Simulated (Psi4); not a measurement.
# PBE0/6-311+G(d,p) run of PF3 (phosphorus trifluoride)

What is the vertical electron affinity of PF3 (phosphorus trifluoride) at PBE0/6-311+G**? 

The results are computed with Psi4 1.11.

4 further runs of the same task are left out: 3 that didn't finish, 1 set aside as unsound or not needed.

**What was measured.**

From NIST CCCBDB, for the gas: dipole moment 1.03 D.

The results are compared with them further down.

### 1 The structure to begin with

PF3: 4 atoms, total charge 0, spin state singlet. As SMILES, `FP(F)F`. Geometry: relaxed at PBE0-D4/def2-TZVP.

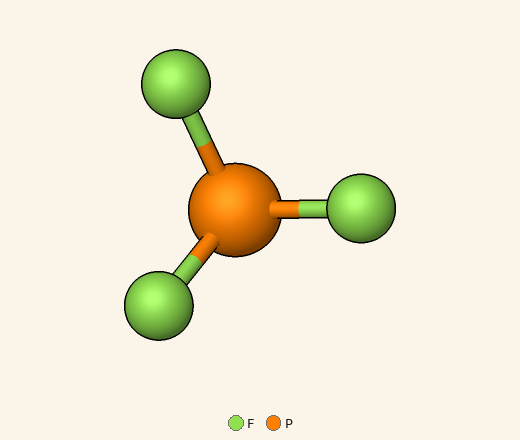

The structure, seen from a chosen angle (fluorine green, phosphorus orange).

### 2 Energy and forces at PBE0/6-311+G(d,p)

Contents of calc.dat:

```
memory 1600 mb

molecule {
  F      0.834400    -0.663200     0.874500
  P     -0.297500     0.314600     0.392300
  F     -1.061900    -0.696500    -0.536900
  F      0.525000     1.045200    -0.730000
  symmetry c1
  no_reorient
  no_com
}

set puream true
set e_convergence 1e-09
set d_convergence 1e-08
set scf_type pk
set dft_radial_points 99
set dft_spherical_points 590

e, wfn = gradient("pbe0/6-311+G**", return_wfn=True)
oeprop(wfn, "WIBERG_LOWDIN_INDICES", "LOWDIN_CHARGES", "MAYER_INDICES")
print_variables()
```

Command:

```console
$ psi4 -n 1 calc.dat calc.out
```

calc.out:

```text
[...]
  Running in c1 symmetry.
[...]
  Nuclear repulsion =  190.762092500676346
[...]
  Multiplicity = 1
[...]
  Nalpha       = 21
  Nbeta        = 21
[...]
    Number of basis functions: 96
[...]
   @RKS iter   1:  -640.55552236180756   -1.74412e-01   6.38736e-03 DIIS/ADIIS
[...]
   @RKS iter  10:  -640.65090289690943   -1.36424e-12   2.30356e-09 DIIS
[...]
    Orbital Energies [Eh]
    ---------------------
    Doubly Occupied:
       1A    -77.379595     2A    -24.817842     3A    -24.817835
       4A    -24.817820     5A     -6.769972     6A     -4.906926
       7A     -4.906926     8A     -4.899322     9A     -1.334223
      10A     -1.279720    11A     -1.279698    12A     -0.712002
      13A     -0.596852    14A     -0.596845    15A     -0.563583
      16A     -0.521464    17A     -0.521458    18A     -0.480965
      19A     -0.480955    20A     -0.466786    21A     -0.348693
[...]
  @RKS Final Energy:  -640.65090289690943
   => Energetics <=
    Nuclear Repulsion Energy =            190.7620925006763457
    One-Electron Energy =               -1268.6258683242194820
    Two-Electron Energy =                 478.3340629554832049
    DFT Exchange-Correlation Energy =     -41.1211900288494405
    Empirical Dispersion Energy =           0.0000000000000000
    VV10 Nonlocal Energy =                  0.0000000000000000
    Total Energy =                       -640.6509028969094288
[...]
 Multipole Moments:
 ------------------------------------------------------------------------------------
     Multipole            Electronic (a.u.)      Nuclear  (a.u.)        Total (a.u.)
 ------------------------------------------------------------------------------------
 L = 1.  Multiply by 2.5417464519 to convert [e a0] to [Debye]
 Dipole X            :          3.1047067           -3.3731611           -0.2684544
 Dipole Y            :         -3.2847215            3.5687478            0.2840263
 Dipole Z            :         -4.0921031            4.4463366            0.3542335
 Magnitude           :                                                    0.5274657
[...]
  -Total Gradient:
     Atom            X                  Y                   Z
    ------   -----------------  -----------------  -----------------
       1       -0.011552207815     0.009937263825    -0.005057748455
       2        0.012009170331    -0.012651437756    -0.015779868098
       3        0.007907315203     0.010282291187     0.009390508330
       4       -0.008394204035    -0.007621372887     0.011454549672
[...]
```

It took 23 s on 1 thread of Intel Xeon Platinum 8259CL at 2.50GHz (Skylake/Cascade Lake), shared host; peak memory 0.86 GiB.

### 3 The doublet anion at the same level

Contents of job.inp:

```
memory 1600 mb

molecule geom {
  -1 2
  F
  P 1 r2
  F 2 r3 1 a3
  F 2 r4 1 a4 3 d4

  r2 = 1.571562
  r3 = 1.571637
  a3 = 97.55244
  r4 = 1.571572
  a4 = 97.55123
  d4 = -98.70229
  symmetry c1
}

set {
  reference uks
  puream true
  e_convergence 1e-09
  d_convergence 1e-08
  scf_type pk
  dft_radial_points 99
  dft_spherical_points 590
  maxiter 100
}

gradient("pbe0/6-311+G**")
print_variables()
```

Command:

```console
$ psi4 -n 1 job.inp job.out
```

job.out:

```text
[...]
  Running in c1 symmetry.
[...]
  Nuclear repulsion =  190.762116537227286
[...]
  Multiplicity = 2
[...]
  Nalpha       = 22
  Nbeta        = 21
[...]
    Number of basis functions: 96
[...]
   @UKS iter   1:  -640.44510652130987   -6.39957e-02   7.22861e-03 DIIS/ADIIS
[...]
   @UKS iter  33:  -640.61260772048342   -6.02540e-12   2.04290e-09 DIIS
[...]
   @S^2 Observed:                7.511405484E-01
[...]
    Orbital Energies [Eh]
    ---------------------
    Alpha Occupied:
       1A    -77.171640     2A    -24.628475     3A    -24.625021
       4A    -24.625012     5A     -6.562073     6A     -4.699511
       7A     -4.698615     8A     -4.691950     9A     -1.144857
      10A     -1.092370    11A     -1.090101    12A     -0.523577
      13A     -0.410635    14A     -0.410153    15A     -0.375833
      16A     -0.336485    17A     -0.336036    18A     -0.296029
      19A     -0.294415    20A     -0.281749    21A     -0.154268
      22A      0.088653
    Alpha Virtual:
      23A      0.137208    24A      0.138131    25A      0.155257
[...]
  @UKS Final Energy:  -640.61260772048342
   => Energetics <=
    Nuclear Repulsion Energy =            190.7621165372272856
    One-Electron Energy =               -1276.7056908590179773
    Two-Electron Energy =                 486.5821870335593644
    DFT Exchange-Correlation Energy =     -41.2512204322520404
    Empirical Dispersion Energy =           0.0000000000000000
    VV10 Nonlocal Energy =                  0.0000000000000000
    Total Energy =                       -640.6126077204833109
[...]
 Multipole Moments:
 ------------------------------------------------------------------------------------
     Multipole            Electronic (a.u.)      Nuclear  (a.u.)        Total (a.u.)
 ------------------------------------------------------------------------------------
 L = 1.  Multiply by 2.5417464519 to convert [e a0] to [Debye]
 Dipole X            :         -0.9707668            0.2055119           -0.7652549
 Dipole Y            :         -0.8341036            0.1764572           -0.6576464
 Dipole Z            :         -0.5024424            0.1545964           -0.3478460
 Magnitude           :                                                    1.0672913
[...]
  -Total Gradient:
     Atom            X                  Y                   Z
    ------   -----------------  -----------------  -----------------
       1        0.005283805699     0.004494459981     0.037363145662
       2       -0.068287941872    -0.058575047144    -0.031234025007
       3        0.017989600253     0.042721344006    -0.003066307823
       4        0.045052870734     0.011311973561    -0.003078446328
[...]
```

Wall time 58 s (1 thread of Intel Xeon Platinum 8259CL at 2.50GHz (Skylake/Cascade Lake), shared host); peak memory 0.86 GiB.

### 4 Outcome

At PBE0/6-311+G**:

| quantity | value |
| --- | --- |
| singlet PF3: total energy | -640.65090 Eh |
| singlet PF3: dipole moment | 1.34 D |
| singlet PF3: HOMO energy | -9.49 eV |
| singlet PF3: LUMO energy | -0.58 eV |
| singlet PF3: HOMO–LUMO gap | 8.90 eV |
| singlet PF3: largest force on an atom | 1.210 eV/Å |
| doublet anion: total energy | -640.61261 Eh |
| doublet anion: HOMO energy (highest over α and β) | 2.41 eV |
| doublet anion: LUMO energy (lowest over α and β) | 3.73 eV |
| doublet anion: ⟨S²⟩ | 0.751 |
| doublet anion: largest force on an atom | 4.897 eV/Å |
| vertical electron affinity (to the doublet anion) | -1.042 eV |

In words: The anion lies 1.04 eV (101 kJ/mol) above the neutral: the electron isn't bound at this level, and such a value depends on the basis. The largest force (singlet PF3) is 1.21 eV/Å: the shape isn't a stationary point for this species at this level. At PBE0/6-311+G**: The measured dipole moment is 1.03 D (NIST CCCBDB); the computed value is 0.31 D (30 %) too high. The HOMO (doublet anion) lies at positive energy, 2.41 eV; only total energies tell whether the electron is bound.
